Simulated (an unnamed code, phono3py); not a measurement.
# TePb (Fm-3m): lattice thermal conductivity

How well does the lattice of TePb conduct heat?

What experiment has found for this phase:
- thermal conductivity 2.4 W/m/K near room temperature (given in “Ultralow thermal conductivity from transverse acoustic phonon suppression in distorted crystalline \alpha-MgAgSb”, 2020, arxiv:2001.07070)
- thermal conductivity 2.4 W/m/K near room temperature (given in “Ultralow thermal conductivity from transverse acoustic phonon suppression in distorted crystalline α-MgAgSb”, 2020, pmc:7029039)

Calculated with the unnamed code; DFT LDA, scalar-relativistic, plane waves, PAW.

### Step 1. Starting point

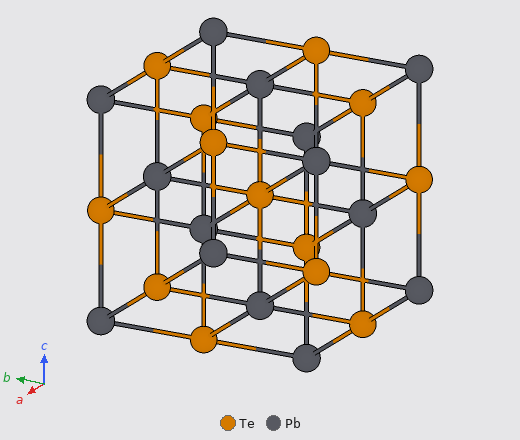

Start, viewed from a free direction; tellurium orange, lead dark grey. This picture shows the conventional cell, with its axes. Some periodic images of atoms are drawn too.

### Step 2. Probe on a coarse mesh

A cheap single point shows whether the cell is a metal or an insulator and how far it is from rest; that sets the k-mesh and the occupations of what follows.

Input file input.yaml:

```yaml
crystal:
  lattice:
    - [0.0, 3.231, 3.231]
    - [3.231, 0.0, 3.231]
    - [3.231, 3.231, 0.0]
  atoms:
    - { symbol: Te, position: [0.5, 0.5, 0.5] }
    - { symbol: Pb, position: [0.0, 0.0, 0.0] }
kpoints:
  mp_grid: { grid: [6, 6, 6] }
hamiltonian:
  xc: lda
scf:
  occupations: { method: gaussian, width: 0.1 }
output:
  forces: true
  stress: true
  eigenvalues: true
```

On the command line:

```sh
$ dft run input.yaml --threads 16 --pin off --max-ram 30720MiB --backend cpu --events-out ev --progress --plain --runs-dir out
```

Numbers of over 12 decimals in the logs are rounded to 6 here.

The log of the run:

```text
Engine: dft, aarch64-unknown-linux-gnu
Pseudopotentials: kind: paw
Pseudopotential: Te, paw, valence charge 16, recommended cutoff 420 eV (normal), Te.paw
Pseudopotential: Pb, paw, valence charge 14, recommended cutoff 420 eV (normal), Pb.paw
Functional definition: SPW92
  exchange = slater_x
  correlation = pw_c
Crystal: 2 atoms, lattice volume = 67.459 Å³
Basis set: ecut = 420 eV, 1363 PW (Γ)
Bands: 19, of which v1, the nominal top of the filled ones, is band 15 counted from 1 (14 counted from 0)
Symmetry: 48 space group operations
Space group: Fm-3m (ITA 225), of the structure as read, at distance tolerance 4.1e-5 Å
k-points: 16 of 216
Non-local potential: Te, projectors of the file, l = 0: 2, l = 1: 2, l = 2: 2, l = 3: 2
Non-local potential: Pb, projectors of the file, l = 0: 2, l = 1: 2, l = 2: 2, l = 3: 2
PAW form: soft (Blöchl's): semilocal exchange-correlation on the pseudo side does not see the compensation charge
PAW frozen core: Te, regenerated for the run's functional, and the local potential with it (the file was generated under x = pbe(κ = 0.804, μ = 0.219515), c = pbe(β = 0.066725))
PAW frozen core: Pb, regenerated for the run's functional, and the local potential with it (the file was generated under x = pbe(κ = 0.804, μ = 0.219515), c = pbe(β = 0.066725))
PAW one-centre angular grid: Te, 590 points (default); XC on 64 Gauss nodes
PAW one-centre angular grid: Pb, 590 points (default); XC on 64 Gauss nodes
Initial density: superposition of atomic densities (neutral atoms: chi_scale 0, normalization atom), corrected by the library's trained network
Initial wavefunctions: pseudopotential atomic-orbital guess
Functional: x = slater, c = lda
SCF iter   1: F=—  HF=-18430.260848 eV  |F-HF|=—  |Δ(HF+E_count)|=         —  Δρ=4.29e-3  dr2=7.12e-3  ethr=1.77e-3  ⟨swp⟩=6.4  Hψ=1555  notcnv=0
preconditioner: auto → none  [insulator: Δε(μ)=0.638 eV  Ē_g=14.622 eV  σ=0.100 eV  W_gap=1.00  n_scr=14 (ndim 8)  ℏωp=20.2 eV  f_vac=0.014  D(μ)=0.00/eV (n_scr^D=0)  ε∞_Penn≈2.9]
SCF iter   2: F=—  HF=-18430.256445 eV  |F-HF|=—  |Δ(HF+E_count)|=   4.40e-3  Δρ=1.80e-3  dr2=1.05e-3  ethr=2.37e-5  ⟨swp⟩=2.4  Hψ=653  notcnv=0
SCF iter   3: F=—  HF=-18430.256298 eV  |F-HF|=—  |Δ(HF+E_count)|=   1.47e-4  Δρ=4.61e-4  dr2=2.89e-4  ethr=3.51e-6  ⟨swp⟩=2.0  Hψ=459  notcnv=0
SCF iter   4: F=—  HF=-18430.256209 eV  |F-HF|=—  |Δ(HF+E_count)|=   8.85e-5  Δρ=1.47e-4  dr2=9.35e-6  ethr=9.63e-7  ⟨swp⟩=2.6  Hψ=438  notcnv=0
SCF iter   5: F=—  HF=-18430.256212 eV  |F-HF|=—  |Δ(HF+E_count)|=   2.61e-6  Δρ=2.70e-5  dr2=5.26e-7  ethr=3.12e-8  ⟨swp⟩=2.2  Hψ=539  notcnv=0
SCF iter   6: F=-18430.256212 eV  HF=-18430.256212 eV  |F-HF|=2.88e-9  |Δ(HF+E_count)|=   2.63e-7  Δρ=5.65e-6  dr2=1.40e-8  ethr=3.33e-10  ⟨swp⟩=6.8  Hψ=1569  notcnv=0
SCF 1 converged in 6 iterations: F = -18430.256212 eV  dr2 = 1.40e-8
  greatest PAW one-centre occupation: 0.999 electrons in one spin orbital (limit 2), on the Te atom at site 0 (counted from 0), in its partial waves of l = 2
SCF converged after 6 iterations
Free energy (F): -18430.256212 eV
Harris-Foulkes:  -18430.256212 eV  (|F-HF|=2.88e-9)
Internal energy: -18430.256212 eV  (E = F + TS)
E sigma→0 (E₀):  -18430.256212 eV
Entropy (-TS):   -0.000000 eV (-0.000 meV/atom)
Fermi energy:    8.665903 eV
--- Per-component energies (eV) ---
  E_band       = -325.089000
  E_kinetic    = 469.893347
  E_local      = -2396.483394  (includes V_loc(G=0)·N_el)
  E_nonlocal   = 49.370918
  E_hartree    = 1253.895267
  E_xc         = -343.347817
  E_vxc        = -238.748462  (∫ρ·V_xc dr)
  E_paw        = -14611.266154  (= ΣΔE_a)
  E_vpaw       = -716.911445  (= ΣTr[D̂ρ^β])
  E_aug_tail   = -0.000162  (compensation charges beyond the density's cutoff)
  E_ewald      = -2852.919164
  E_core_change = 0.600948  (= ΣΔE_core)
  E_smearing   = -0.000000  (= −TS)
  E_closure    = 0.000000  (closes the sum)
  Σ components = -18430.256212   (vs F -18430.256212, Δ=0.00e0)
--- Forces (eV/Å), atoms counted from 1 ---
  atom   1  Te     0.00000000     0.00000000    -0.00000000
  atom   2  Pb    -0.00000000     0.00000000     0.00000000
  max |Σ_I F_I| component: 3.34e-29 eV/Å
--- Stress (GPa, compression-positive) ---
       -1.704086      -0.000000      -0.000000
        0.000000      -1.704086       0.000000
        0.000000      -0.000000      -1.704086
  P = ⅓ Tr σ = -1.7041 GPa (-17.041 kbar)
--- Band table (eV; the first three rows and the last of 16) ---
  k-point 0: bands = [... 11 lower, 2.6170, 7.0241, 7.0241, 7.0241, 12.3500, 12.3500, 12.3500, 14.2035]
  k-point 1: bands = [... 11 lower, 1.9134, 7.0979, 7.0979, 7.3922, 11.1759, 11.4400, 11.4400, 14.0058]
  k-point 2: bands = [... 11 lower, 0.5461, 7.3190, 7.3190, 7.9499, 9.7353, 10.1597, 10.1597, 14.9261]
  k-point 15: bands = [... 11 lower, 0.4422, 4.1931, 5.0167, 7.1012, 11.0900, 12.6732, 14.2728, 14.3140]
```

The job ended after 0.4 s (16 threads of Arm Neoverse V2, shared host; peak memory 0.4 GiB).

Numbers from this step:

* pressure: -1.704 GPa
* volume per atom: 33.73 Å³/atom
* gap on the k-mesh: 0.6505 eV

The start is under -1.7 GPa at this level and looks like an insulator or semiconductor on this mesh.

### Step 3. Relaxation

The vibrations must be taken about the equilibrium of this functional, not about the starting cell, so the structure is relaxed.

input.yaml, the sections that differ from step 2:

```yaml
kpoints:
  mp_grid: { grid: [8, 8, 8] }
scf:
  occupations: { method: gaussian, width: 0.02 }
output:
  forces: true
  stress: true
  eigenvalues: true
  write_density: true
  write_potential: true
  elf: true
  volumetric_format: npy
relax:
  adjacent_minimum: "off"
  f_tol: 0.005
  max_steps: 80
  cell: { stress_tol: 0.05 }
# crystal, hamiltonian: as in step 2
```

The log of the run:

```text
[...]
Crystal: 2 atoms, lattice volume = 67.459 Å³
Basis set: ecut = 420 eV, 1363 PW (Γ)
Bands: 19, of which v1, the nominal top of the filled ones, is band 15 counted from 1 (14 counted from 0)
Symmetry: 48 space group operations
[...]
k-points: 29 of 512
[...]
SCF iter   1: F=—  HF=-18430.259918 eV  |F-HF|=—  |Δ(HF+E_count)|=         —  Δρ=4.28e-3  dr2=7.18e-3  ethr=1.77e-3  ⟨swp⟩=6.8  Hψ=2900  notcnv=0
[...]
SCF iter   6: F=-18430.255074 eV  HF=-18430.255074 eV  |F-HF|=1.48e-9  |Δ(HF+E_count)|=   4.34e-7  Δρ=5.73e-6  dr2=1.60e-8  ethr=3.33e-10  ⟨swp⟩=11.3  Hψ=4490  notcnv=0
SCF 1 converged in 6 iterations: F = -18430.255074 eV  dr2 = 1.60e-8
  Residual-converged pass: ⟨swp⟩=1.0  Hψ=667  notcnv=0  max |occ|·‖R‖ = 7.1e-9 eV (tolerance 1.0e-8 eV)  dr2=1.60e-8  dr2_onsite=1.28e-9  max |Δocc| = 7.9e-125
[...]
relax step   1: F+E_penalty+E_count = -18430.25507392 eV  Δ(F+E_penalty+E_count) = +0.000e0 eV  max|allowed force component| = 1.887e-29 eV/Å  Δτ_max = 0.0000 Å  P = -1.708 GPa  Ω = 67.459 Å³  (6 SCF iters, dr2 threshold 1.00e-7 eV, accepted)
Crystal: 2 atoms, lattice volume = 64.072 Å³
Basis set: ecut = 420 eV, 1243 PW (Γ)
[...]
iter 1 solved again at ethr=2.36e-6 eV; its pass at ethr=3.10e-3 eV (dr2=7.09e-4 eV) is discarded
[...]
SCF iter   6: F=-18430.267776 eV  HF=-18430.267776 eV  |F-HF|=7.28e-12  |Δ(HF+E_count)|=  6.18e-10  Δρ=1.89e-7  dr2=1.66e-11  ethr=7.41e-12  ⟨swp⟩=5.9  Hψ=3162  notcnv=0
SCF 2 converged in 6 iterations: F = -18430.267776 eV  dr2 = 1.66e-11
relax step   2: F+E_penalty+E_count = -18430.26777614 eV  Δ(F+E_penalty+E_count) = -1.270e-2 eV  max|allowed force component| = 1.203e-29 eV/Å  Δτ_max = 0.0000 Å  P = +0.677 GPa  Ω = 64.072 Å³  energy of the carried Pulay correction = +5.766e-4 eV  (6 SCF iters, dr2 threshold 2.00e-7 eV, accepted)
Crystal: 2 atoms, lattice volume = 64.998 Å³
[...]
SCF iter   3: F=-18430.269409 eV  HF=-18430.269409 eV  |F-HF|=2.30e-8  |Δ(HF+E_count)|=   9.21e-7  Δρ=1.46e-5  dr2=7.80e-8  ethr=6.67e-10  ⟨swp⟩=9.1  Hψ=4243  notcnv=0
SCF 3 converged in 3 iterations: F = -18430.269409 eV  dr2 = 7.80e-8
relax step   3: F+E_penalty+E_count = -18430.26940921 eV  Δ(F+E_penalty+E_count) = -1.633e-3 eV  max|allowed force component| = 7.165e-30 eV/Å  Δτ_max = 0.0000 Å  P = -0.045 GPa  Ω = 64.998 Å³  energy of the carried Pulay correction = +4.140e-4 eV  (3 SCF iters, dr2 threshold 2.00e-7 eV, accepted)
[...]
SCF iter   6: F=-18430.269012 eV  HF=-18430.269012 eV  |F-HF|=0.00e0  |Δ(HF+E_count)|=    0.00e0  Δρ=9.19e-9  dr2=2.58e-14  ethr=1.00e-12  ⟨swp⟩=5.1  Hψ=2479  notcnv=0
SCF 4 converged in 6 iterations: F = -18430.269012 eV  dr2 = 2.58e-14
relax step   4: F+E_penalty+E_count = -18430.26901199 eV  Δ(F+E_penalty+E_count) = +3.972e-4 eV  max|allowed force component| = 1.203e-29 eV/Å  Δτ_max = 0.0000 Å  P = -0.048 GPa  Ω = 64.998 Å³  stress off target by 4.83e-2 GPa  SCF on the basis re-selected at this cell (its energy is not comparable with the rows above)  (6 SCF iters)
basis re-selected at this cell: Δ(F+E_penalty+E_count) = +3.972e-4 eV, ΔP = -0.003 GPa vs the last step (what re-selecting the basis moved, of the pressure what is left beyond the Pulay correction that the steps carried, after the strain that the cell walked since its last selection, with what the two solves' SCF thresholds leave and, on support functions, any second-order correction that the steps lacked; it is no m [...]
SCF converged after 6 iterations
Free energy (F): -18430.269012 eV
[...]
Internal energy: -18430.269012 eV  (E = F + TS)
E sigma→0 (E₀):  -18430.269012 eV
Fermi energy:    9.240290 eV
[...]
--- Stress (GPa, compression-positive) ---
       -0.048272      -0.000000      -0.000000
       -0.000000      -0.048272       0.000000
       -0.000000      -0.000000      -0.048272
  P = ⅓ Tr σ = -0.0483 GPa (-0.483 kbar)
--- Band table (eV; the first three rows and the last of 29) ---
  k-point 0: bands = [... 11 lower, 3.3158, 7.4838, 7.4838, 7.4838, 12.9954, 12.9954, 12.9954, 14.7262]
  k-point 1: bands = [... 11 lower, 2.8382, 7.5269, 7.5269, 7.7565, 12.1946, 12.3838, 12.3838, 14.5104]
  k-point 2: bands = [... 11 lower, 1.7848, 7.6612, 7.6612, 8.2417, 10.9841, 11.3225, 11.3225, 14.8211]
  k-point 28: bands = [... 11 lower, 0.7504, 4.9109, 4.9109, 8.5622, 10.5154, 14.1512, 14.1512, 15.8469]
--- Relaxed structure (3 steps of the walk, 3 accepted, 1 SCFs on fresh bases) ---
  F+E_penalty+E_count = -18430.26901199 eV   max|allowed force component| = 1.203e-29 eV/Å   (the final SCF, on the basis selected at the relaxed cell)
  cell:  # Å, volume = 64.9980 Å³
    - [0, 3.191220, 3.191220]
    - [3.191220, 0, 3.191220]
    - [3.191220, 3.191220, 0]
  atoms:
    - { symbol: Te, position: [0.5, 0.5, 0.5] }
    - { symbol: Pb, position: [0, 0, 0] }
```

Wall time 1.6 s (16 threads); peak memory 0.49 GiB; 13 s of CPU time.

Step by step:

```tsv
step	energy less that of the first step (eV)	largest force component (eV/Å)	pressure (GPa)	volume (Å³)
1	0.0000	0.0000	-1.71	67.46
2	-0.0127	0.0000	0.68	64.07
3	-0.0143	0.0000	-0.05	65.00
4*	-0.0139	0.0000	-0.05	65.00
```

Relaxation steps marked * repeat the geometry before them on a plane-wave basis chosen anew for their cell, so energy and pressure can jump there.

The run keeps the 48 symmetry operations that it works with, so distortions that break them were not tested.

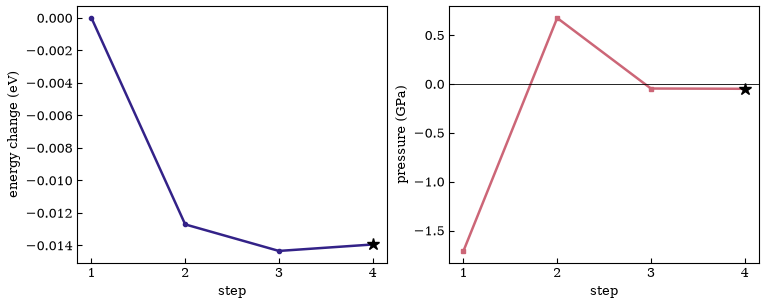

Energy and pressure along the relaxation. Stars mark steps on a basis chosen anew.

```tsv
conventional cell, symmetrised	before	after	change
a (Å)	6.462	6.382	-1.2 %
b (Å)	6.462	6.382	-1.2 %
c (Å)	6.462	6.382	-1.2 %
volume (Å³/atom)	33.73	32.50	-3.6 %
```

Final coordinates:

```
Te Pb
1.0
     0.00000    3.19122    3.19122
     3.19122    0.00000    3.19122
     3.19122    3.19122    0.00000
Te Pb
1 1
Direct
  0.50000 0.50000 0.50000
  0.00000 0.00000 0.00000
```

Numbers from this step:

```
pressure          : -0.04827 GPa
gap on the k-mesh : 0.5721 eV
volume per atom   : 32.50 Å³/atom
```

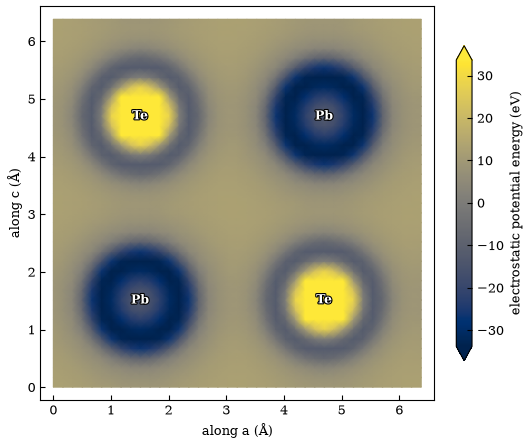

Electrostatic potential energy in the ac plane of the conventional cell at fractional y = 0.000, with atoms of Te and Pb within 0.2 Å of it. With pseudopotentials it is smooth inside the atoms' cores, unlike the true potential. The map starts off the cell's origin, so that atoms lie inside it.

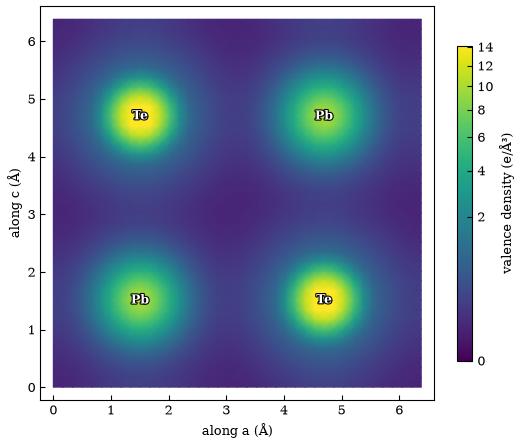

Valence density in the ac plane of the conventional cell at fractional y = 0.000, with atoms of Te and Pb within 0.2 Å of it. It is the smooth field of the valence electrons, not physical close to the nuclei. The map starts off the cell's origin, so that atoms lie inside it. The colour scale is stretched toward low values.

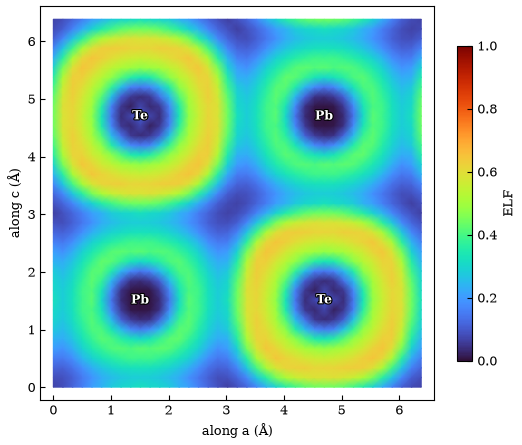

ELF in the ac plane of the conventional cell at fractional y = 0.000, with atoms of Te and Pb within 0.2 Å of it. It is the smooth field of the valence electrons, not physical close to the nuclei. The map starts off the cell's origin, so that atoms lie inside it.

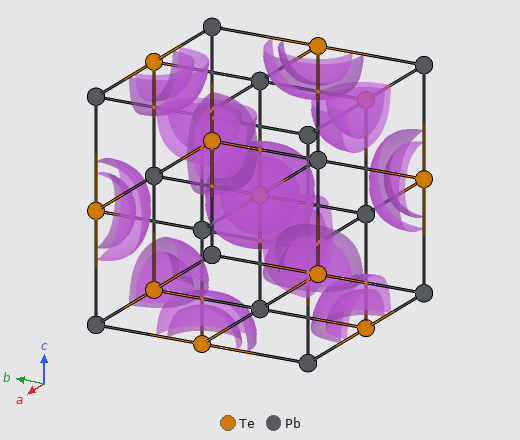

Surface of ELF = 0.57.

The relaxation ends with a pressure of -0.05 GPa.

### Step 4. A second relaxation

The relaxation is run once more from where the first one ended, as the script does after a large change of volume or of the gap, with mesh and occupations reviewed.

input.yaml, the sections that differ from step 3:

```yaml
crystal:
  lattice:
    - [0.0, 3.1912201638, 3.1912201638]
    - [3.1912201638, 0.0, 3.1912201638]
    - [3.1912201638, 3.1912201638, 0.0]
  atoms:
    - { symbol: Te, position: [0.5, 0.5, 0.5] }
    - { symbol: Pb, position: [0.0, 0.0, 0.0] }
kpoints:
  mp_grid: { grid: [10, 10, 10] }
output:
  forces: true
  stress: true
  eigenvalues: true
# hamiltonian, scf, relax: as in step 3
```

The log of the run:

```text
[...]
Crystal: 2 atoms, lattice volume = 64.998 Å³
Basis set: ecut = 420 eV, 1243 PW (Γ)
Bands: 19, of which v1, the nominal top of the filled ones, is band 15 counted from 1 (14 counted from 0)
Symmetry: 48 space group operations
[...]
k-points: 47 of 1000
[...]
k-point 46: bands = [... 11 lower, 0.8385, 4.6749, 5.2043, 8.1324, 11.0814, 13.5924, 14.7176, 15.3545]
--- Relaxed structure (2 steps of the walk, 2 accepted, 1 SCFs on fresh bases) ---
[...]
cell:  # Å, volume = 64.8846 Å³
    - [0, 3.189363, 3.189363]
    - [3.189363, 0, 3.189363]
    - [3.189363, 3.189363, 0]
  atoms:
    - { symbol: Te, position: [0.5, 0.5, 0.5] }
    - { symbol: Pb, position: [0, 0, 0] }
[key lines of the parts left out:]
SCF converged after 8 iterations
Free energy (F): -18430.269311 eV
Fermi energy:    9.267858 eV
P = ⅓ Tr σ = 0.0259 GPa (0.259 kbar)
```

Wall time 1.5 s (16 threads); peak memory 0.5 GiB.

Little changed from the start: no atom moved by 0.005 Å and no cell edge by 0.1 %.

This step gave:

```
pressure          : 0.02585 GPa
gap on the k-mesh : 0.5684 eV
volume per atom   : 32.44 Å³/atom
```

### Step 5. Relaxing to small residual forces and stress

The thresholds are tightened for a last relaxation ahead of the phonons, and where mesh or smearing change with them the cell follows.

Input file input.yaml:

```yaml
crystal:
  lattice:
    - [0.0, 3.189363265, 3.189363265]
    - [3.189363265, 0.0, 3.189363265]
    - [3.189363265, 3.189363265, 0.0]
  atoms:
    - { symbol: Te, position: [0.5, 0.5, 0.5] }
    - { symbol: Pb, position: [0.0, 0.0, 0.0] }
kpoints:
  mp_grid: { grid: [12, 12, 12] }
hamiltonian:
  xc: lda
scf:
  occupations: { method: fixed }
output:
  forces: true
  stress: true
  eigenvalues: true
relax:
  adjacent_minimum: "off"
  f_tol: 0.001
  max_steps: 60
  cell: { stress_tol: 0.01 }
```

The log of the run:

```text
[...]
Crystal: 2 atoms, lattice volume = 64.885 Å³
Basis set: ecut = 420 eV, 1243 PW (Γ)
Bands: 19, of which v1, the nominal top of the filled ones, is band 15 counted from 1 (14 counted from 0)
Symmetry: 48 space group operations
[...]
k-points: 72 of 1728
[...]
k-point 71: bands = [... 11 lower, 0.7669, 4.9224, 4.9224, 8.5807, 10.5352, 14.1715, 14.1715, 15.8714]
--- Relaxed structure (3 steps of the walk, 3 accepted, 1 SCFs on fresh bases) ---
[...]
cell:  # Å, volume = 64.9170 Å³
    - [0, 3.189893, 3.189893]
    - [3.189893, 0, 3.189893]
    - [3.189893, 3.189893, 0]
  atoms:
    - { symbol: Te, position: [0.500000, 0.500000, 0.500000] }
    - { symbol: Pb, position: [0, 0, 0] }
[key lines of the parts left out:]
SCF converged after 5 iterations
Free energy (F): -18430.269304 eV
Fermi energy:    8.975291 eV
P = ⅓ Tr σ = 0.0000 GPa (0.000 kbar)
```

The job ended after 2.1 s (16 threads; peak memory 0.55 GiB; 22 s of CPU time).

Little changed from the start: no atom moved by 0.005 Å and no cell edge by 0.1 %.

This step gave:

| Property | Result |
| --- | --- |
| pressure | 4.34e-5 GPa |
| gap on the k-mesh | 0.5695 eV |
| volume per atom | 32.46 Å³/atom |

The residual pressure is 4.3e-5 GPa, small enough for phonons.

[end of part 1 of 3]

[Logs are printed without paths, hosts, clocks, repeated set-up lines and the standing remarks that a program may print on its own settings, such as how far it seeks lower states.]

[Hosts, paths, dates, database ids (printed as entryN), source tags and the programs' standing remarks are cut or masked in the printed files.]

[A step with changed settings may run another functional than the one named; its input shows which.]
